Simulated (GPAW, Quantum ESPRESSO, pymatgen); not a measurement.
# HfV2: is the PBEsol cell converged?, part 2 of 2

The experiment: a structure determination of HfV2 (Journal of the Less-Common Metals 15 13 1968; from the Crystallography Open Database) gives coordinates of symmetry Fd-3m and, in the standard setting, a = 7.3980 Å; the temperature isn't stated. Of 2 other database entries left by a screen for date, conditions and known doubts (one for each paper, copies merged, outliers from papers on other subjects dropped), 2 agree within 0.3 % on the edges; their volumes differ by -0.5 to +0.6 %. The runs start from another database entry of the same phase, one of these (a = 7.3870 Å). The calculations give a static lattice, without the thermal and zero-point expansion that the measured cell holds, so a cell somewhat smaller than measured can be the better one. Before PBEsol is judged against this, how far do numerical settings move its result?

Plane-wave DFT relaxations.

So far. Step 3 (PBEsol, k-mesh 4×4×4): PBEsol, k-mesh 4×4×4: volume error -7.1 %, against -7.1 % for PBEsol; the edges move by 0.03 % at most. The moment changes too, from 0.00 to 0.46 μB, and moment and volume are coupled. Step 4 (PBEsol, cutoff 735 eV): PBEsol, cutoff 735 eV: volume error -7.0 %, against -7.1 % for PBEsol; the edges move by 0.06 % at most.

## Step 5: PBEsol, k-mesh 6×6×6

Level of this step: DFT, PBEsol, plane waves, GBRV 1.5 ultrasoft potentials, scalar-relativistic, ferromagnetic start, cell and ions relaxed at zero pressure, no thermal or zero-point expansion (Quantum ESPRESSO).

This run takes the base input with another k-mesh, to see whether the cell has converged in Brillouin-zone sampling.

Input file pw.in:

```
&control
  calculation = 'vc-relax'
  pseudo_dir = './'
  outdir = './tmp'
  disk_io = 'none'
  tstress = .true.
  tprnfor = .true.
  forc_conv_thr = 3.89e-04
  etot_conv_thr = 1.0e-4
  nstep = 60
/
&system
  ibrav = 0
  nat = 6
  ntyp = 2
  ecutwfc = 40
  ecutrho = 240
  occupations = 'smearing'
  smearing = 'fd'
  degauss = 0.00367
  nspin = 2
  starting_magnetization(2) = 0.40
/
&electrons
  conv_thr = 3.0e-08
  mixing_beta = 0.4
  electron_maxstep = 120
/
&ions
/
&cell
  press_conv_thr = 0.15
/
ATOMIC_SPECIES
  Hf 178.490 hf_pbesol_v1.uspp.F.UPF
  V 50.941 v_pbesol_v1.4.uspp.F.UPF
CELL_PARAMETERS angstrom
  0.00000000 3.69350000 3.69350000
  3.69350000 0.00000000 3.69350000
  3.69350000 3.69350000 0.00000000
ATOMIC_POSITIONS crystal
  Hf 0.00000000 0.00000000 0.00000000
  Hf 0.25000000 0.25000000 0.25000000
  V 0.62500000 0.62500000 0.62500000
  V 0.12500000 0.62500000 0.62500000
  V 0.62500000 0.62500000 0.12500000
  V 0.62500000 0.12500000 0.62500000
K_POINTS automatic
  6 6 6 0 0 0
```

Launch:

```console
$ OMP_NUM_THREADS=1 mpirun -n 8 pw.x -nk 8 -in pw.in > pw.x.log
```

The log of the run:

```text
[banner, memory and clock lines left out]
Program PWSCF v.7.5 starts

          URL

     Message from routine setup:
     using ibrav=0 with symmetry is DISCOURAGED, use correct ibrav instead

     G-vector sticks info

     bravais-lattice index     =            0
     lattice parameter (alat)  =       9.8708  a.u.
     unit-cell volume          =     680.0501 (a.u.)^3
     number of atoms/cell      =            6
[...]
Computing stress (Cartesian axis) and pressure

     negative rho (up, down):  1.155E-01 1.155E-01
          total   stress  (Ry/bohr**3)                   (kbar)     P=       -0.83
[...]
0.00000000  -0.00000566  -0.00000000            0.00       -0.83       -0.00
  -0.00000000  -0.00000000  -0.00000566           -0.00       -0.00       -0.83

     Message from routine punch:
     Nothing written, as per user request (disk_io='none')

     [... timings left out ...]
[key lines of the parts left out:]
!    total energy              =    -896.98540683 Ry
total magnetization       =     0.00 Bohr mag/cell
the Fermi energy is    16.0911 ev
convergence has been achieved in  22 iterations
```

Wall time 2.2 min (8 MPI ranks of Arm Neoverse V2, shared host); peak memory 1.2 GiB; 18 min of CPU time.

Conventional cell: a = 7.2189 Å (-2.42 %); volume 15.675 Å³ an atom; the starting moments died out.

PBEsol, k-mesh 6×6×6: volume error -7.1 %, against -7.1 % for PBEsol; the edges move by 0.02 % at most.

## Step 6: PBEsol, k-mesh 10×10×10

This run takes the base input with another k-mesh, to see whether the cell has converged in Brillouin-zone sampling.

Changes to pw.in since step 5:

```diff
@@ -48,2 +48,2 @@
 K_POINTS automatic
-  6 6 6 0 0 0
+  10 10 10 0 0 0
```

The log of the run:

```text
[banner, memory and clock lines left out]
Program PWSCF v.7.5 starts

          URL

     Message from routine setup:
     using ibrav=0 with symmetry is DISCOURAGED, use correct ibrav instead

     G-vector sticks info

     bravais-lattice index     =            0
     lattice parameter (alat)  =       9.8708  a.u.
     unit-cell volume          =     680.0501 (a.u.)^3
     number of atoms/cell      =            6
[...]
Computing stress (Cartesian axis) and pressure

     negative rho (up, down):  1.154E-01 1.154E-01
          total   stress  (Ry/bohr**3)                   (kbar)     P=       -0.89
[...]
-0.00000000  -0.00000603   0.00000000           -0.00       -0.89        0.00
   0.00000000   0.00000000  -0.00000603            0.00        0.00       -0.89

     Message from routine punch:
     Nothing written, as per user request (disk_io='none')

     [... timings left out ...]
[key lines of the parts left out:]
!    total energy              =    -896.98600728 Ry
total magnetization       =    -0.00 Bohr mag/cell
the Fermi energy is    16.1064 ev
convergence has been achieved in  25 iterations
```

Run time: 5.4 min. Hardware: 8 MPI ranks; peak memory 1.4 GiB; 43 min of CPU time.

Conventional cell: a = 7.2174 Å (-2.44 %); volume 15.665 Å³ an atom; the starting moments died out.

PBEsol, k-mesh 10×10×10: volume error -7.1 %, against -7.1 % for PBEsol; the edges move by 0.00 % at most.

## Step 7: All runs together

```
                    run  Δa (%)  ΔV (%)  wall time
                 PBEsol   -2.44    -7.1    3.8 min
   PBEsol, k-mesh 4×4×4   -2.42    -7.1       87 s
  PBEsol, cutoff 735 eV   -2.38    -7.0    6.9 min
   PBEsol, k-mesh 6×6×6   -2.42    -7.1    2.2 min
PBEsol, k-mesh 10×10×10   -2.44    -7.1    5.4 min
```

Quantum ESPRESSO times are on 8 MPI ranks of Arm Neoverse V2, shared host.

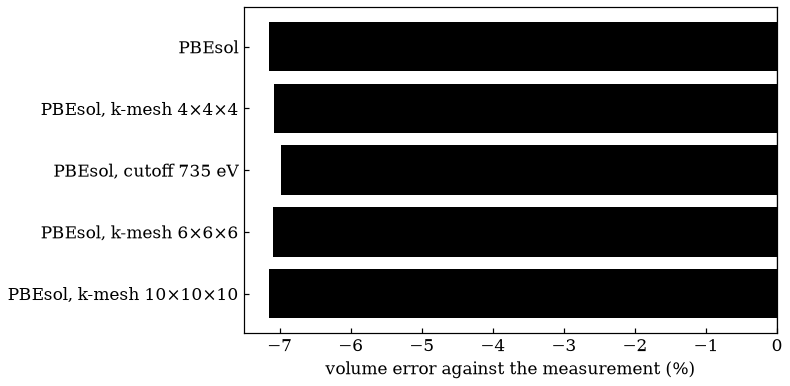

Volume error of each run; bars to the left are cells smaller than measured.

## Step 8: What came out

```json
{
  "measured volume": "16.871 Å³ an atom",
  "PBEsol, base settings": "15.665 Å³ an atom (-7.1 %)",
  "range over the runs of the table": "-7.1 to -7.0 %"
}
```

In words: Among the runs of the table, settings move the PBEsol volume by 0.2 points at most (PBEsol, cutoff 735 eV) and single edges by 0.06 %, against a volume error of -7.1 % in the base run. A denser mesh and a higher cutoff move no edge by more than 0.06 %. Thermal and zero-point motion add to the measured volume, from a few tenths of a percent in stiff or open networks to a few percent in soft salts, soft metals and crystals of the lightest elements. A static lattice lacks it, so the fair target lies below the measured volume, by an amount that wasn't calculated. The other entries differ from the reference by up to 0.6 % in volume. No run shown here has spin-orbit coupling, which can matter for elements this heavy. The series held 11 more runs that this account leaves out, of which 2 used unsound settings on purpose and 2 others didn't finish. Their results may lie outside the ranges given here.

[Logs are printed without paths, hosts, clocks, repeated set-up lines and the standing remarks that a program may print on its own settings, such as how far it seeks lower states.]

[Hosts, paths, dates, database ids (printed as entryN), source tags and the programs' standing remarks are cut or masked in the printed files.]

[Quantum ESPRESSO's closing line is left out.]
